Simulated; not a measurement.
# What a change does: single-point calculation on NbPtO$_{3}$

System: NbPtO$_{3}$ (Pm-3m, 5 atoms in the cell).
Method of run A: DFT PBE, scalar-relativistic, plane waves, PAW, no spin polarisation.

The structure was made by a generator, so it may or may not be a known phase. Text and figures count atoms from 1; the logs count them from 0 in places.

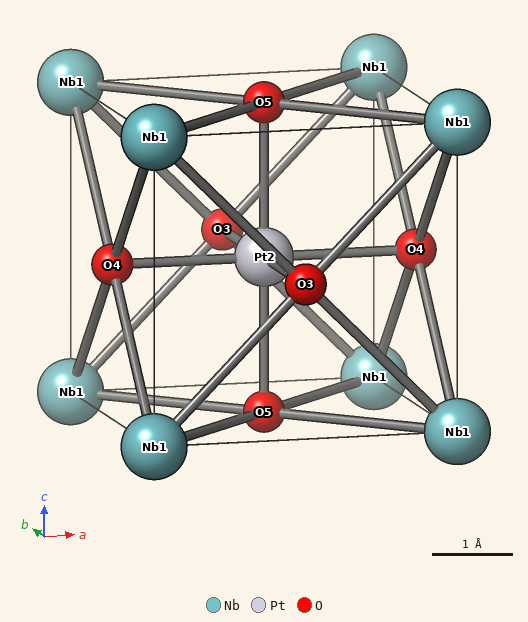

Fig. 1: The structure (ball-and-stick view of the cell of the calculation, seen slightly off an axis; atoms are numbered from 1 in the order of the input).

**The input, run A**
```yaml
crystal:
  lattice:
    - [3.94954013, 0.0, 0.0]
    - [0.0, 3.94954013, 0.0]
    - [0.0, 0.0, 3.94954013]
  atoms:
    - { symbol: Nb, position: [0.0, 0.0, 0.0] }
    - { symbol: Pt, position: [0.5, 0.5, 0.5] }
    - { symbol: O, position: [0.5, 0.0, 0.5] }
    - { symbol: O, position: [0.0, 0.5, 0.5] }
    - { symbol: O, position: [0.5, 0.5, 0.0] }
basis:
  ecutwfc: 420
kpoints:
  mp_grid: { grid: [4, 4, 4] }
hamiltonian:
  xc: pbe
scf:
  occupations: { method: gaussian, width: 0.1 }
  lower_state_search: "off"
output:
  forces: true
  stress: true
  eigenvalues: true
```

Launched with:
```bash
dft run input.yaml --threads 1 --pin off --max-ram 2048MiB --backend cpu --events-out ev --progress --plain --runs-dir out
```

Hardware: 1 thread of Arm Neoverse V1, 24 GiB of memory available, shared host.

**Output, shortened to warnings, some set-up lines, iterations and results (run A)**
```
Basis set: ecut = 420 eV, 1213 PW (Γ), exchange–correlation on 54×54×54 points (8 copies of the dense FFT grid, shifted against one another)
Symmetry: 48 space group operations
k-points: 10 of 64
Initial density: superposition of atomic densities (neutral atoms: chi_scale 0, normalization atom), corrected by the library's trained network
[...]
SCF iter   1: F=—  HF=-18769.718001 eV  |F-HF|=—  |Δ(HF+E_count)|=         —  Δρ=1.47e-2  dr2=1.59e-1  ethr=1.77e-3  ⟨swp⟩=5.5  Hψ=2513  notcnv=0  defer=6
SCF iter   2: F=—  HF=-18769.708211 eV  |F-HF|=—  |Δ(HF+E_count)|=   9.79e-3  Δρ=7.91e-3  dr2=4.99e-2  ethr=3.25e-4  ⟨swp⟩=1.0  Hψ=430  notcnv=0  defer=7
SCF iter   3: F=—  HF=-18769.704005 eV  |F-HF|=—  |Δ(HF+E_count)|=   4.21e-3  Δρ=1.25e-3  dr2=7.80e-4  ethr=1.02e-4  ⟨swp⟩=1.0  Hψ=317  notcnv=0  defer=7
SCF iter   4: F=—  HF=-18769.704072 eV  |F-HF|=—  |Δ(HF+E_count)|=   6.70e-5  Δρ=7.53e-4  dr2=7.35e-4  ethr=1.59e-6  ⟨swp⟩=2.1  Hψ=464  notcnv=0  defer=7
SCF iter   5: F=—  HF=-18769.704042 eV  |F-HF|=—  |Δ(HF+E_count)|=   2.99e-5  Δρ=3.65e-4  dr2=1.59e-4  ethr=1.50e-6  ⟨swp⟩=1.0  Hψ=317  notcnv=0  defer=7
SCF iter   6: F=—  HF=-18769.704030 eV  |F-HF|=—  |Δ(HF+E_count)|=   1.23e-5  Δρ=6.03e-5  dr2=3.91e-6  ethr=3.25e-7  ⟨swp⟩=1.0  Hψ=317  notcnv=0  defer=7
SCF iter   7: F=—  HF=-18769.704195 eV  |F-HF|=—  |Δ(HF+E_count)|=   1.65e-4  Δρ=3.62e-5  dr2=1.26e-6  ethr=7.97e-9  ⟨swp⟩=2.0  Hψ=544  notcnv=0  defer=7
SCF iter   8: F=—  HF=-18769.704195 eV  |F-HF|=—  |Δ(HF+E_count)|=   4.03e-8  Δρ=1.82e-5  dr2=4.22e-7  ethr=2.57e-9  ⟨swp⟩=1.0  Hψ=317  notcnv=0  defer=7
SCF iter   9: F=-18769.704195 eV  HF=-18769.704195 eV  |F-HF|=4.62e-9  |Δ(HF+E_count)|=   3.26e-8  Δρ=1.94e-6  dr2=5.37e-9  ethr=2.04e-10  ⟨swp⟩=6.7  Hψ=1325  notcnv=0
SCF 1 converged in 9 iterations: F = -18769.704195 eV  dr2 = 5.37e-9
SCF converged after 9 iterations
Free energy (F): -18769.704195 eV
Harris-Foulkes:  -18769.704195 eV  (|F-HF|=4.62e-9)
Internal energy: -18769.662739 eV  (E = F + TS)
E sigma→0 (E₀):  -18769.683467 eV
Entropy (-TS):   -0.041456 eV (-8.291 meV/atom)
Fermi energy:    14.434218 eV
--- Per-component energies (eV) ---
  E_band       = -363.731899
  E_kinetic    = 1546.661889
  E_local      = -3911.263531  (includes V_loc(G=0)·N_el)
  E_nonlocal   = 468.962145
  E_hartree    = 1411.331637
  E_xc         = -652.328284
  E_vxc        = -789.964239  (∫ρ·V_xc dr)
  E_paw        = -13000.674198  (= ΣΔE_a)
  E_vpaw       = -500.801670  (= ΣTr[D̂ρ^β])
  E_aug_tail   = 0.007285  (compensation charges beyond the density's cutoff)
  E_ewald      = -4632.359681
  E_smearing   = -0.041456  (= −TS)
  E_closure    = 0.000000  (closes the sum)
  Σ components = -18769.704195   (vs F -18769.704195, Δ=0.00e0)
--- Forces (eV/Å), atoms counted from 1 ---
  atom   1  Nb    -0.00000000     0.00000000    -0.00000000
  atom   2  Pt     0.00000000     0.00000000     0.00000000
  atom   3  O      0.00000000    -0.00000000     0.00000000
  atom   4  O      0.00000000     0.00000000     0.00000000
  atom   5  O     -0.00000000     0.00000000    -0.00000000
  max |Σ_I F_I| component: 7.61e-29 eV/Å
--- Stress (GPa, compression-positive) ---
        4.673384       0.000000       0.000000
        0.000000       4.673384       0.000000
        0.000000       0.000000       4.673384
  P = ⅓ Tr σ = 4.6734 GPa (46.734 kbar)
```

The input of run B differs as follows (lines with − go, lines with + come):
```diff
-    - { symbol: Pt, position: [0.5, 0.5, 0.5] }
+    - { symbol: Pt, position: [0.5, 0.5, 0.5], spin: 1.0 }
+  populations: true
+magnetization:
+  spin_polarized: true
```

How does run B compare with run A?

With the same functional and potentials, run B lies 68.4 meV per atom lower. The pressure goes from 4.67 to 6.60 GPa. With spin allowed, the absolute moment of the cell comes to 2.80 μB. Exchange favours parallel spins in the open shell, so the polarised state lies below the unpolarised one. The SCF takes 23 iterations against 9. On the same kind of shared host run B took about 3.4 times as long. The two runs start from different initial densities, which also moves the count.

**Output, shortened to warnings, some set-up lines, iterations and results (run B)**
```
Basis set: ecut = 420 eV, 1213 PW (Γ), exchange–correlation on 54×54×54 points (8 copies of the dense FFT grid, shifted against one another)
Symmetry: 48 space group operations
k-points: 10 of 64
Initial density: superposition of atomic densities (chi_scale 0.1, normalization cell, long waves kept (reshape's long-wave potential 0.01 eV rms))
[...]
SCF iter   1: F=—  HF=-18771.111002 eV  |F-HF|=—  |Δ(HF+E_count)|=         —  Δρ=8.62e-2 (↑8.62e-2 ↓6.73e-2)  dr2=2.88e1  dr2_m=1.45e-1  M=0.766 μB ∫|m|=0.784 μB  β_m=0.30  …
SCF iter   2: F=—  HF=-18769.985869 eV  |F-HF|=—  |Δ(HF+E_count)|=    1.13e0  Δρ=4.92e-2 (↑2.92e-2 ↓4.92e-2)  dr2=3.70e0  dr2_m=2.97e-1  M=0.209 μB ∫|m|=0.229 μB  β_m=0.30  …
SCF iter   3: F=—  HF=-18769.734208 eV  |F-HF|=—  |Δ(HF+E_count)|=   2.52e-1  Δρ=3.20e-2 (↑2.19e-2 ↓3.20e-2)  dr2=9.23e-1  dr2_m=1.74e-1  M=0.174 μB ∫|m|=0.209 μB  β_m=0.30  …
SCF iter   4: F=—  HF=-18769.790785 eV  |F-HF|=—  |Δ(HF+E_count)|=   5.66e-2  Δρ=2.65e-2 (↑2.65e-2 ↓1.96e-2)  dr2=2.33e0  dr2_m=3.61e-2  M=0.569 μB ∫|m|=0.571 μB  β_m=0.30  …
SCF iter   5: F=—  HF=-18769.736561 eV  |F-HF|=—  |Δ(HF+E_count)|=   5.42e-2  Δρ=2.07e-2 (↑8.00e-3 ↓2.07e-2)  dr2=4.91e-1  dr2_m=7.39e-2  M=0.303 μB ∫|m|=0.326 μB  β_m=0.30  …
[... 14 lines ...]
SCF iter  20: F=—  HF=-18770.045132 eV  |F-HF|=—  |Δ(HF+E_count)|=   3.04e-4  Δρ=9.88e-5 (↑9.88e-5 ↓9.75e-5)  dr2=1.37e-6  dr2_m=5.19e-6  M=1.874 μB ∫|m|=2.790 μB  β_m=0.90  …
SCF iter  21: F=—  HF=-18770.046012 eV  |F-HF|=—  |Δ(HF+E_count)|=   8.79e-4  Δρ=5.40e-5 (↑5.40e-5 ↓3.71e-5)  dr2=2.67e-6  dr2_m=5.90e-7  M=1.876 μB ∫|m|=2.795 μB  β_m=0.95  …
SCF iter  22: F=—  HF=-18770.046012 eV  |F-HF|=—  |Δ(HF+E_count)|=   4.15e-7  Δρ=1.13e-5 (↑1.13e-5 ↓6.49e-6)  dr2=2.16e-7  dr2_m=8.63e-9  M=1.876 μB ∫|m|=2.796 μB  β_m=0.98  …
SCF iter  23: F=-18770.046012 eV  HF=-18770.046012 eV  |F-HF|=1.81e-8  |Δ(HF+E_count)|=   2.16e-9  Δρ=3.77e-6 (↑3.77e-6 ↓2.11e-6)  dr2=2.32e-8  dr2_m=1.56e-9  M=1.876 μB …
SCF 1 converged in 23 iterations: F = -18770.046012 eV  dr2 = 2.32e-8
SCF converged after 23 iterations
Magnetization: 1.8764 μB (25.4382 up, 23.5618 down)
Absolute magnetization: 2.7978 μB (∫|ρ↑−ρ↓|, with the PAW one-centre terms)
Spin contamination: 0.2584 ħ² per cell (⟨S²⟩ above its minimum at these occupations)
Per-site moments (μB) at R_I (Å): [(1.783688957969173, 1.152007976002702), (-0.15258608450401873, 0.8145926518125001), (-0.08234390284878733, 0.8145926518125001), (-0.08234390284878672, 0.8145926518125001), (-0.08234390284878679, 0.8145926518125001)]
Free energy (F): -18770.046012 eV
Harris-Foulkes:  -18770.046012 eV  (|F-HF|=1.81e-8)
Internal energy: -18770.029287 eV  (E = F + TS)
E sigma→0 (E₀):  -18770.037649 eV
Entropy (-TS):   -0.016725 eV (-3.345 meV/atom)
Fermi energy:    14.303188 eV
--- Per-component energies (eV) ---
  E_band       = -363.002084
  E_kinetic    = 1548.553887
  E_local      = -3914.312139  (includes V_loc(G=0)·N_el)
  E_nonlocal   = 469.734989
  E_hartree    = 1412.844161
  E_xc         = -653.211113
  E_vxc        = -791.136873  (∫ρ·V_xc dr)
  E_paw        = -13001.286703  (= ΣΔE_a)
  E_vpaw       = -501.532638  (= ΣTr[D̂ρ^β])
  E_aug_tail   = 0.007313  (compensation charges beyond the density's cutoff)
  E_ewald      = -4632.359681
  E_smearing   = -0.016725  (= −TS)
  E_closure    = -0.000000  (closes the sum)
  Σ components = -18770.046012   (vs F -18770.046012, Δ=0.00e0)
--- Forces (eV/Å), atoms counted from 1 ---
  atom   1  Nb    -0.00000000     0.00000000     0.00000000
  atom   2  Pt     0.00000000     0.00000000    -0.00000000
  atom   3  O     -0.00000000    -0.00000000    -0.00000000
  atom   4  O      0.00000000     0.00000000     0.00000000
  atom   5  O      0.00000000     0.00000000     0.00000000
  max |Σ_I F_I| component: 7.23e-29 eV/Å
--- Stress (GPa, compression-positive) ---
        6.601338       0.000000       0.000000
        0.000000       6.601338      -0.000000
        0.000000      -0.000000       6.601338
  P = ⅓ Tr σ = 6.6013 GPa (66.013 kbar)
--- Löwdin populations: 5 sites ---
  site symbol       q [e]    m [muB]
     0     Nb     11.9333     2.3038
     1     Pt     16.6238    -0.1761
     2      O      6.7317    -0.0915
     3      O      6.7317    -0.0915
     4      O      6.7317    -0.0915
  spilling = 0.005058 (of n_electrons = 49.000000)
```

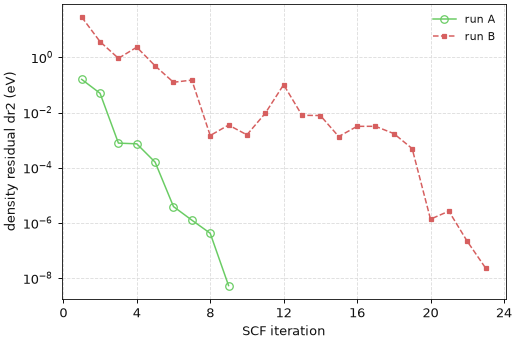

Fig. 2: Convergence of the two runs: density residual dr2 against the SCF iteration. Run A takes 9 iterations in all, and run B takes 23.

**The two runs side by side**

```csv
quantity,run A,run B
outcome,converged,converged
free energy per atom (eV),−3753.9408,−3754.0092
"energy per atom, smearing taken to zero (eV)",−3753.9367,−3754.0075
gap on the mesh (eV),0.00,0.00
pressure (GPa),4.67,6.60
largest force (eV/Å),0.000,0.000
SCF iterations,9,23
irreducible k-points,10,10
plane waves at Γ,1213,1213
net moment of the cell (μB),–,1.88
absolute moment of the cell (μB),–,2.80
wall time (shared host),2 s,6.8 s
```

For both runs: Spin–orbit coupling is left out, which matters for Pt. For run A: The cell holds an odd number of electrons but the run has no spin polarisation, so it comes out as a metal. For run B: The cell is under a pressure of 6.6 GPa at this level, so it is not at its equilibrium volume.
